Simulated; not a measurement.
Run report: LaTe, elastic-constant calculation

LaTe (Fm-3m, 2 atoms in the cell), computed with DFT, PBEsol, PAW with the program's default frozen-core files, scalar-relativistic; elastic constants from stresses of strained cells, no spin polarisation.

The structure derives from an entry of the Crystallography Open Database. It belongs to a series of runs on one base structure; here: under 15 GPa.

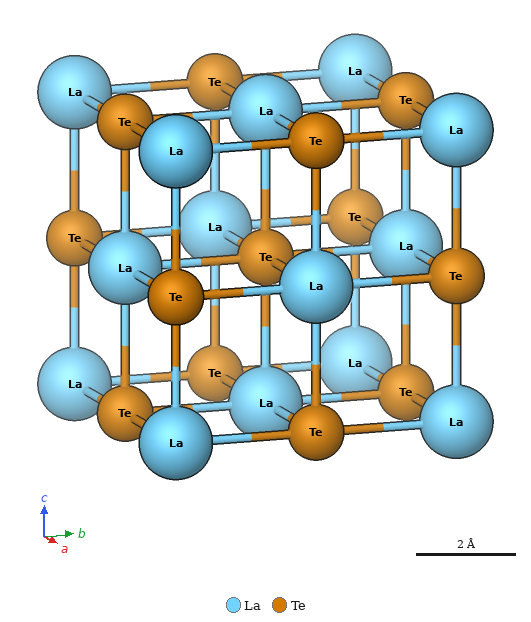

**Figure 1.** The structure (ball-and-stick view of the cell 4 times as large as that of the calculation, set on its symmetry axes, seen slightly off an axis). Near neighbours in the crystal (not all of them lie inside the picture): La has 6 Te at 3.02 Å; Te has 6 La at 3.02 Å.

## Input
```yaml
crystal:
  lattice:
    - [0.0, 3.02242824821, 3.02242824821]
    - [3.02242824821, 0.0, 3.02242824821]
    - [3.02242824821, 3.02242824821, 0.0]
  atoms:
    - { symbol: La, position: [0.0, 0.0, 0.0] }
    - { symbol: Te, position: [0.5, 0.5, 0.5] }
kpoints:
  mp_grid: { grid: [14, 14, 14] }
scf:
  occupations: { method: fermi_dirac, width: 0.05 }
hamiltonian:
  xc: pbesol
  pseudopotentials: { kind: paw }
elastic:
  mode: relaxed_ion
  stencil: two_point
  amplitude: 0.005
```

Run as:
```bash
dft run input.yaml --threads 1 --pin off --max-ram 3072MiB --backend cpu --events-out ev --progress --plain --runs-dir out
```

## Output
```
Engine: dft, x86_64-unknown-linux-gnu
Pseudopotentials: kind: paw
Pseudopotential: La, paw, valence charge 11, recommended cutoff 420 eV (normal), La.paw
Pseudopotential: Te, paw, valence charge 16, recommended cutoff 420 eV (normal), Te.paw
Functional definition: PBEsol
  exchange = pbesol_x
  correlation = pbesol_c
Crystal: 2 atoms, lattice volume = 55.220 Å³
Basis set: ecut = 420 eV, 1067 PW (Γ), exchange–correlation on 60×60×60 points (8 copies of the dense FFT grid, shifted against one another)
Bands: 18, of which v1, the nominal top of the filled ones, is band 14 counted from 1 (13 counted from 0)
Symmetry: 48 space group operations
Space group: Fm-3m (ITA 225), of the structure as read, at distance tolerance 3.8e-5 Å
k-points: 104 of 2744
Non-local potential: La, projectors of the file, l = 0: 3, l = 1: 2, l = 2: 2, l = 3: 3
Non-local potential: Te, projectors of the file, l = 0: 2, l = 1: 2, l = 2: 2, l = 3: 2
PAW form: soft (Blöchl's): semilocal exchange-correlation on the pseudo side does not see the compensation charge
PAW frozen core: La, regenerated for the run's functional, and the local potential with it (the file was generated under x = pbe(κ = 0.804, μ = 0.2195149727645171), c = pbe(β = 0.06672455060314922))
PAW frozen core: Te, regenerated for the run's functional, and the local potential with it (the file was generated under x = pbe(κ = 0.804, μ = 0.2195149727645171), c = pbe(β = 0.06672455060314922))
PAW one-centre angular grid: La, 590 points (default); XC on 64 Gauss nodes
PAW one-centre angular grid: Te, 590 points (default); XC on 64 Gauss nodes
Initial density: superposition of atomic densities (neutral atoms: chi_scale 0, normalization atom), corrected by the library's trained network
Initial wavefunctions: pseudopotential atomic-orbital guess
Functional: x = pbesol(κ = 0.804, μ = 0.12345679012345678), c = pbesol(β = 0.046)
SCF iter   1: F=—  HF=-13065.598385 eV  |F-HF|=—  |Δ(HF+E_count)|=         —  Δρ=1.99e-3  dr2=2.34e-3  ethr=1.77e-3  ⟨swp⟩=5.9  Hψ=8967  notcnv=0
preconditioner: auto → Kerker (q_TF=auto, 2.422 Å⁻¹)  [metal: Δε(μ)=0.020 eV  Ē_g=11.385 eV  σ=0.050 eV  W_gap=0.10  n_scr=14 (ndim 8)  ℏωp=19.4 eV  f_vac=0.000  D(μ)=1.35/eV (n_scr^D=14)]
SCF iter   2: F=—  HF=-13065.596149 eV  |F-HF|=—  |Δ(HF+E_count)|=   2.24e-3  Δρ=1.20e-3  dr2=8.98e-4  ethr=8.66e-6  ⟨swp⟩=2.2  Hψ=3970  notcnv=0
SCF iter   3: F=—  HF=-13065.595932 eV  |F-HF|=—  |Δ(HF+E_count)|=   2.17e-4  Δρ=3.19e-4  dr2=5.64e-5  ethr=3.33e-6  ⟨swp⟩=2.0  Hψ=3370  notcnv=0
SCF iter   4: F=—  HF=-13065.595906 eV  |F-HF|=—  |Δ(HF+E_count)|=   2.55e-5  Δρ=1.45e-4  dr2=2.00e-5  ethr=2.09e-7  ⟨swp⟩=2.0  Hψ=3149  notcnv=0
SCF iter   5: F=—  HF=-13065.595902 eV  |F-HF|=—  |Δ(HF+E_count)|=   4.49e-6  Δρ=3.59e-5  dr2=6.35e-7  ethr=7.39e-8  ⟨swp⟩=3.0  Hψ=3239  notcnv=0
SCF iter   6: F=—  HF=-13065.595901 eV  |F-HF|=—  |Δ(HF+E_count)|=   2.53e-7  Δρ=9.85e-6  dr2=5.24e-8  ethr=2.35e-9  ⟨swp⟩=2.7  Hψ=3119  notcnv=0
SCF iter   7: F=—  HF=-13065.595902 eV  |F-HF|=—  |Δ(HF+E_count)|=   1.01e-8  Δρ=1.55e-6  dr2=1.04e-9  ethr=1.94e-10  ⟨swp⟩=2.4  Hψ=3301  notcnv=0
SCF iter   8: F=—  HF=-13065.595902 eV  |F-HF|=—  |Δ(HF+E_count)|=  4.00e-11  Δρ=3.97e-7  dr2=3.96e-11  ethr=3.86e-12  ⟨swp⟩=3.0  Hψ=2828  notcnv=0
SCF iter   9: F=—  HF=-13065.595902 eV  |F-HF|=—  |Δ(HF+E_count)|=  9.09e-12  Δρ=9.19e-8  dr2=2.43e-12  ethr=1.47e-13 (applied; sched 1.00e-12)  ⟨swp⟩=2.0  Hψ=2957  notcnv=0
SCF iter  10: F=-13065.595902 eV  HF=-13065.595902 eV  |F-HF|=3.64e-12  |Δ(HF+E_count)|=  5.46e-12  Δρ=6.64e-9  dr2=2.19e-14  ethr=1.00e-12  ⟨swp⟩=3.4  Hψ=8479  notcnv=0
SCF 1 converged in 10 iterations: F = -13065.595902 eV  dr2 = 2.19e-14
  greatest PAW one-centre occupation: 0.998 electrons in one spin orbital (limit 2), on the Te atom at site 1 (counted from 0), in its partial waves of l = 2
Crystal: 2 atoms, lattice volume = 54.944 Å³
Symmetry: 16 space group operations
k-points: 244 of 2744
Initial density: handed on by an earlier stage of this run
Initial wavefunctions: those handed on with the density
iter 1 solved again at ethr=7.09e-7 eV; its pass at ethr=3.10e-3 eV (dr2=1.91e-4 eV) is discarded
SCF iter   1: F=—  HF=-13065.568805 eV  |F-HF|=—  |Δ(HF+E_count)|=         —  Δρ=5.52e-4  dr2=3.15e-4  ethr=7.09e-7  ⟨swp⟩=2.1  Hψ=32684  notcnv=0
eigensolver tolerance schedule calibrated: the retry pair's looser diagonalisation under-reported the residual by θ = 0.39 (0.11/decade); ethr = c·dr2/N_el runs at the constant in force after the calibration composes with the one it found (an armed cap, an earlier calibration), c = 8.6e-2
preconditioner: auto → Kerker (q_TF=auto, 2.424 Å⁻¹)  [metal: Δε(μ)=0.012 eV  Ē_g=11.380 eV  σ=0.050 eV  W_gap=0.06  n_scr=14 (ndim 8)  ℏωp=19.4 eV  f_vac=0.000  D(μ)=1.34/eV (n_scr^D=14)]
SCF iter   2: F=—  HF=-13065.568728 eV  |F-HF|=—  |Δ(HF+E_count)|=   7.64e-5  Δρ=3.47e-4  dr2=1.24e-4  ethr=7.09e-7  ⟨swp⟩=2.0  Hψ=5046  notcnv=0
SCF iter   3: F=—  HF=-13065.568680 eV  |F-HF|=—  |Δ(HF+E_count)|=   4.84e-5  Δρ=5.51e-5  dr2=1.94e-6  ethr=3.97e-7  ⟨swp⟩=2.0  Hψ=5511  notcnv=0
SCF iter   4: F=—  HF=-13065.568676 eV  |F-HF|=—  |Δ(HF+E_count)|=   3.78e-6  Δρ=1.90e-5  dr2=1.96e-7  ethr=6.20e-9  ⟨swp⟩=2.5  Hψ=7868  notcnv=0
SCF iter   5: F=—  HF=-13065.568676 eV  |F-HF|=—  |Δ(HF+E_count)|=   7.69e-9  Δρ=4.35e-6  dr2=1.01e-8  ethr=6.28e-10  ⟨swp⟩=2.6  Hψ=7433  notcnv=0
SCF iter   6: F=—  HF=-13065.568676 eV  |F-HF|=—  |Δ(HF+E_count)|=  8.68e-10  Δρ=1.09e-6  dr2=6.52e-10  ethr=3.24e-11  ⟨swp⟩=2.2  Hψ=7715  notcnv=0
SCF iter   7: F=—  HF=-13065.568676 eV  |F-HF|=—  |Δ(HF+E_count)|=  9.09e-12  Δρ=2.48e-7  dr2=3.05e-11  ethr=2.09e-12  ⟨swp⟩=2.1  Hψ=7601  notcnv=0
SCF iter   8: F=—  HF=-13065.568676 eV  |F-HF|=—  |Δ(HF+E_count)|=  9.09e-12  Δρ=4.47e-8  dr2=1.07e-12  ethr=9.76e-14 (applied; sched 1.00e-12)  ⟨swp⟩=2.1  Hψ=6460  notcnv=0
SCF iter   9: F=-13065.568676 eV  HF=-13065.568676 eV  |F-HF|=3.64e-12  |Δ(HF+E_count)|=  7.28e-12  Δρ=8.67e-9  dr2=5.08e-14  ethr=1.00e-12  ⟨swp⟩=4.9  Hψ=16009  notcnv=0
SCF 2 converged in 9 iterations: F = -13065.568676 eV  dr2 = 5.08e-14
Crystal: 2 atoms, lattice volume = 55.496 Å³
iter 1 solved again at ethr=6.21e-10 eV; its pass at ethr=3.10e-3 eV (dr2=1.68e-7 eV) is discarded
SCF iter   1: F=—  HF=-13065.620363 eV  |F-HF|=—  |Δ(HF+E_count)|=         —  Δρ=9.36e-5  dr2=1.71e-7  ethr=6.21e-10  ⟨swp⟩=2.2  Hψ=32288  notcnv=0
preconditioner: auto → Kerker (q_TF=auto, 2.420 Å⁻¹)  [metal: Δε(μ)=0.015 eV  Ē_g=11.364 eV  σ=0.050 eV  W_gap=0.07  n_scr=14 (ndim 8)  ℏωp=19.3 eV  f_vac=0.000  D(μ)=1.35/eV (n_scr^D=14)]
SCF iter   2: F=—  HF=-13065.620364 eV  |F-HF|=—  |Δ(HF+E_count)|=   1.01e-6  Δρ=4.76e-5  dr2=5.46e-8  ethr=6.21e-10  ⟨swp⟩=1.1  Hψ=4417  notcnv=0
SCF iter   3: F=—  HF=-13065.620366 eV  |F-HF|=—  |Δ(HF+E_count)|=   1.30e-6  Δρ=1.70e-6  dr2=1.24e-9  ethr=2.02e-10  ⟨swp⟩=2.2  Hψ=5396  notcnv=0
SCF iter   4: F=—  HF=-13065.620366 eV  |F-HF|=—  |Δ(HF+E_count)|=  5.71e-10  Δρ=3.90e-7  dr2=4.81e-11  ethr=4.61e-12  ⟨swp⟩=2.1  Hψ=6208  notcnv=0
SCF iter   5: F=—  HF=-13065.620366 eV  |F-HF|=—  |Δ(HF+E_count)|=  4.55e-11  Δρ=5.33e-8  dr2=1.87e-12  ethr=1.78e-13 (applied; sched 1.00e-12)  ⟨swp⟩=2.4  Hψ=6992  notcnv=0
SCF iter   6: F=—  HF=-13065.620366 eV  |F-HF|=—  |Δ(HF+E_count)|=  3.64e-12  Δρ=2.13e-8  dr2=3.00e-13  ethr=6.92e-15 (applied; sched 1.00e-12)  ⟨swp⟩=2.0  Hψ=7664  notcnv=0
SCF iter   7: F=-13065.620366 eV  HF=-13065.620366 eV  |F-HF|=3.64e-12  |Δ(HF+E_count)|=  3.64e-12  Δρ=4.76e-9  dr2=1.45e-14  ethr=1.00e-12  ⟨swp⟩=4.6  Hψ=15570  notcnv=0
SCF 3 converged in 7 iterations: F = -13065.620366 eV  dr2 = 1.45e-14
Symmetry: 8 space group operations
k-points: 428 of 2744
iter 1 solved again at ethr=1.06e-7 eV; its pass at ethr=3.10e-3 eV (dr2=2.87e-5 eV) is discarded
SCF iter   1: F=—  HF=-13065.595892 eV  |F-HF|=—  |Δ(HF+E_count)|=         —  Δρ=1.71e-4  dr2=2.18e-5  ethr=1.06e-7  ⟨swp⟩=3.0  Hψ=59690  notcnv=0
preconditioner: auto → Kerker (q_TF=auto, 2.422 Å⁻¹)  [metal: Δε(μ)=0.011 eV  Ē_g=11.374 eV  σ=0.050 eV  W_gap=0.06  n_scr=14 (ndim 8)  ℏωp=19.4 eV  f_vac=0.000  D(μ)=1.35/eV (n_scr^D=14)]
SCF iter   2: F=—  HF=-13065.595884 eV  |F-HF|=—  |Δ(HF+E_count)|=   7.96e-6  Δρ=1.06e-4  dr2=9.28e-6  ethr=8.08e-8  ⟨swp⟩=1.2  Hψ=7787  notcnv=0
SCF iter   3: F=—  HF=-13065.595880 eV  |F-HF|=—  |Δ(HF+E_count)|=   3.58e-6  Δρ=1.42e-5  dr2=1.12e-7  ethr=3.44e-8  ⟨swp⟩=2.0  Hψ=9722  notcnv=0
SCF iter   4: F=—  HF=-13065.595880 eV  |F-HF|=—  |Δ(HF+E_count)|=   1.08e-7  Δρ=2.84e-6  dr2=9.84e-9  ethr=4.14e-10  ⟨swp⟩=2.2  Hψ=11498  notcnv=0
SCF iter   5: F=—  HF=-13065.595880 eV  |F-HF|=—  |Δ(HF+E_count)|=   2.19e-9  Δρ=7.42e-7  dr2=2.20e-10  ethr=3.65e-11  ⟨swp⟩=2.2  Hψ=10397  notcnv=0
SCF iter   6: F=—  HF=-13065.595880 eV  |F-HF|=—  |Δ(HF+E_count)|=  1.55e-10  Δρ=1.53e-7  dr2=9.12e-12  ethr=8.16e-13 (applied; sched 1.00e-12)  ⟨swp⟩=2.3  Hψ=12549  notcnv=0
SCF iter   7: F=—  HF=-13065.595880 eV  |F-HF|=—  |Δ(HF+E_count)|=    0.00e0  Δρ=4.15e-8  dr2=7.21e-13  ethr=3.38e-14 (applied; sched 1.00e-12)  ⟨swp⟩=2.0  Hψ=13539  notcnv=0
SCF iter   8: F=-13065.595880 eV  HF=-13065.595880 eV  |F-HF|=3.64e-12  |Δ(HF+E_count)|=  3.64e-12  Δρ=7.91e-9  dr2=3.06e-14  ethr=1.00e-12  ⟨swp⟩=5.0  Hψ=29837  notcnv=0
SCF 4 converged in 8 iterations: F = -13065.595880 eV  dr2 = 3.06e-14
iter 1 solved again at ethr=1.52e-10 eV; its pass at ethr=3.10e-3 eV (dr2=4.12e-8 eV) is discarded
SCF iter   1: F=—  HF=-13065.595882 eV  |F-HF|=—  |Δ(HF+E_count)|=         —  Δρ=5.55e-5  dr2=4.12e-8  ethr=1.52e-10  ⟨swp⟩=3.1  Hψ=59477  notcnv=0
SCF iter   2: F=—  HF=-13065.595880 eV  |F-HF|=—  |Δ(HF+E_count)|=   1.92e-6  Δρ=2.81e-5  dr2=1.10e-8  ethr=1.52e-10  ⟨swp⟩=1.0  Hψ=7704  notcnv=0
SCF iter   3: F=—  HF=-13065.595880 eV  |F-HF|=—  |Δ(HF+E_count)|=   3.35e-7  Δρ=4.06e-7  dr2=1.20e-10  ethr=4.07e-11  ⟨swp⟩=1.5  Hψ=8062  notcnv=0
SCF iter   4: F=—  HF=-13065.595880 eV  |F-HF|=—  |Δ(HF+E_count)|=  2.91e-11  Δρ=9.85e-8  dr2=5.91e-12  ethr=4.46e-13 (applied; sched 1.00e-12)  ⟨swp⟩=2.1  Hψ=10046  notcnv=0
SCF iter   5: F=—  HF=-13065.595880 eV  |F-HF|=—  |Δ(HF+E_count)|=  1.82e-12  Δρ=2.81e-8  dr2=5.59e-13  ethr=2.19e-14 (applied; sched 1.00e-12)  ⟨swp⟩=2.7  Hψ=13611  notcnv=0
SCF iter   6: F=-13065.595880 eV  HF=-13065.595880 eV  |F-HF|=0.00e0  |Δ(HF+E_count)|=    0.00e0  Δρ=7.39e-9  dr2=3.13e-14  ethr=1.00e-12  ⟨swp⟩=4.6  Hψ=27282  notcnv=0
SCF 5 converged in 6 iterations: F = -13065.595880 eV  dr2 = 3.13e-14
SCF converged after 10 iterations
Free energy (F): -13065.595902 eV
Harris-Foulkes:  -13065.595902 eV  (|F-HF|=3.64e-12)
Internal energy: -13065.585382 eV  (E = F + TS)
E sigma→0 (E₀):  -13065.590642 eV
Entropy (-TS):   -0.010519 eV (-5.260 meV/atom)
Fermi energy:    13.989891 eV
--- Per-component energies (eV) ---
  E_band       = -208.178139
  E_kinetic    = 382.088525
  E_local      = -1408.295006  (includes V_loc(G=0)·N_el)
  E_nonlocal   = -208.678553
  E_hartree    = 865.588026
  E_xc         = -266.050526
  E_vxc        = -257.198521  (∫ρ·V_xc dr)
  E_paw        = -9915.156626  (= ΣΔE_a)
  E_vpaw       = -447.270441  (= ΣTr[D̂ρ^β])
  E_aug_tail   = -0.000196  (compensation charges beyond the density's cutoff)
  E_ewald      = -2515.625352
  E_core_change = 0.544325  (= ΣΔE_core)
  E_smearing   = -0.010519  (= −TS)
  E_closure    = 0.000000  (closes the sum)
  Σ components = -13065.595902   (vs F -13065.595902, Δ=0.00e0)
--- Forces (eV/Å), atoms counted from 1 ---
  atom   1  La    -0.00000000     0.00000000     0.00000000
  atom   2  Te     0.00000000    -0.00000000    -0.00000000
  max |Σ_I F_I| component: 3.39e-29 eV/Å
--- Stress (GPa, compression-positive) ---
       14.982912      -0.000000      -0.000000
        0.000000      14.982912      -0.000000
        0.000000       0.000000      14.982912
  P = ⅓ Tr σ = 14.9829 GPa (149.829 kbar)
--- Band table (eV; the first three rows and the last of 104) ---
  k-point 0: bands = ["-23.3480", "-23.3480", "-23.3101", "-23.3101", "-23.3101", "-18.7973", "-2.4923", "-2.4923", "-2.4923", "1.3292", "11.8878", "11.8878", "11.8878", "13.9139", "13.9139", "13.9139", "14.8613", "14.8613"]
  k-point 1: bands = ["-23.3480", "-23.3480", "-23.3101", "-23.3100", "-23.3100", "-18.7942", "-2.5619", "-2.4928", "-2.4928", "1.4334", "11.5906", "11.6884", "11.6884", "13.9478", "14.0005", "14.0005", "15.0620", "15.0620"]
  k-point 2: bands = ["-23.3482", "-23.3482", "-23.3100", "-23.3099", "-23.3099", "-18.7856", "-2.7421", "-2.4942", "-2.4942", "1.7139", "10.9196", "11.2486", "11.2486", "14.0045", "14.2245", "14.2245", "15.4727", "15.4727"]
  k-point 103: bands = ["-23.3553", "-23.3479", "-23.3096", "-23.3088", "-23.3074", "-18.7027", "-2.9650", "-2.8827", "-2.8736", "2.2525", "9.8227", "10.6471", "10.7083", "14.2013", "15.0241", "15.9227", "15.9519", "16.0106"]
--- Elastic constants: 2 strain directions × 2 members + reference (group order 48) ---
  dense FFT box of the reference and of every strained cell: 30×30×30
  strains applied: 11, 23; error gains: componentwise 1.00 (the most a stress slope's error grows in a printed constant), spectral 1.73 (1 for all six strains in a standard setting)
  C = ∂σ_k/∂η_j (tension-positive GPa; Voigt order 11 22 33 23 13 12):
       320.886     23.850     23.850      0.000      0.000      0.000
        23.850    320.886     23.850      0.000      0.000     -0.000
        23.850     23.850    320.886     -0.000     -0.000      0.000
         0.000     -0.000     -0.000     -2.406      0.000     -0.000
         0.000     -0.000      0.000      0.000     -2.406     -0.000
        -0.000      0.000     -0.000      0.000      0.000     -2.406
  reference stress σ⁰ (GPa):    -14.983    -14.983    -14.983      0.000      0.000     -0.000
  C* (energy form; C + prestress term) asymmetry max|C*_kj − C*_jk| = 1.243e-14 GPa — a small one proves nothing (zero by symmetry where the batch's group is 432, −43m or m−3m); a large one is finite-difference/SCF noise where every solve meets its electron count
  moduli (Voigt/Reuss/Hill, GPa): K = 122.86/122.86/122.86   G = 57.96/-4.05/26.95   E = 75.35   ν = 0.398
  mechanically stable: NO (min eigenvalue of sym C = -2.41 GPa)
  strain η (Voigt 11):  stress-route row diagonal C_11 = 320.89 GPa, energy-path curvature d²(F+E_count+ΔE)/dδ²/Ω₀ = 320.79 GPa
         δ    σ_11 (GPa)             F (eV)   n_scf  n_hpsi   n_pw
    -5.000e-3     -16.6300      -13065.5686763       9  101677   1098   relax 0 steps, max|allowed force component| 2.56e-30 eV/Å
     5.000e-3     -13.4211      -13065.6203656       7   83939   1106   relax 0 steps, max|allowed force component| 2.47e-30 eV/Å
  strain η (Voigt 23):  stress-route row diagonal C_44 = -2.41 GPa, energy-path curvature d²(F+E_count+ΔE)/dδ²/Ω₀ = 5.05 GPa
         δ    σ_23 (GPa)             F (eV)   n_scf  n_hpsi   n_pw
    -5.000e-3       0.0120      -13065.5958804       8  164451   1102   relax 0 steps, max|allowed force component| 6.51e-30 eV/Å
     5.000e-3      -0.0120      -13065.5958804       6  135626   1102   relax 0 steps, max|allowed force component| 3.08e-29 eV/Å
```

## File elastic.tsv
```
# convention: tension-positive GPa; Voigt order 11 22 33 23 13 12; engineering shear strains; stresses and constants hold the Pulay correction, whose part of sigma0, of c and of each member's stress the lines and columns named pulay_correction_..._gpa give (of
# sigma0_gpa = -1.4982911628e1 -1.4982911628e1 -1.4982911628e1 9.2644447322e-17 1.3896667098e-16 -1.3896667098e-16
# pulay_correction_sigma0_gpa = -1.9324271686e-2 -1.9324271686e-2 -1.9324271686e-2 -1.4136420795e-21 -0.0000000000e0 2.8272841590e-21
# c_energy_asymmetry_gpa = 1.2434497876e-14
# group_order = 48
# error_gain_componentwise = 1.0000000000e0	error_gain_spectral = 1.7320508076e0
# k_voigt_gpa = 1.2286222058e2	k_reuss_gpa = 1.2286222058e2	k_hill_gpa = 1.2286222058e2
# g_voigt_gpa = 5.7963549102e1	g_reuss_gpa = -4.0540506138e0	g_hill_gpa = 2.6954749244e1
# youngs_gpa = 7.5353635038e1	poisson = 3.9778030127e-1
# min_eigenvalue_gpa = -2.4061583194e0	stable = false
# k	c_k1_gpa	c_k2_gpa	c_k3_gpa	c_k4_gpa	c_k5_gpa	c_k6_gpa	c_energy_k1_gpa	c_energy_k2_gpa	c_energy_k3_gpa	c_energy_k4_gpa	c_energy_k5_gpa	c_energy_k6_gpa	pulay_correction_c_k1_gpa	pulay_correction_c_k2_gpa	pulay_correction_c_k3_gpa	pulay_correction_c_k4_gpa	pu
```

## Results in brief

- outcome: converged
- space group (tolerance 0.01 Å): Fm-3m (225)
- electrons treated: 27
- free energy: −13065.5959 eV
- Fermi energy: 13.990 eV
- pressure: 14.98 GPa
- largest force (length of the vector): under 0.001 eV/Å
- hardware: 1 thread of Intel Xeon (Sapphire Rapids), 64 GiB of memory available, shared host
- wall time: 56 s
- peak memory: 0.71 GiB

## Remarks

The cell is under a pressure of 15.0 GPa at this level, so it is not at its equilibrium volume.
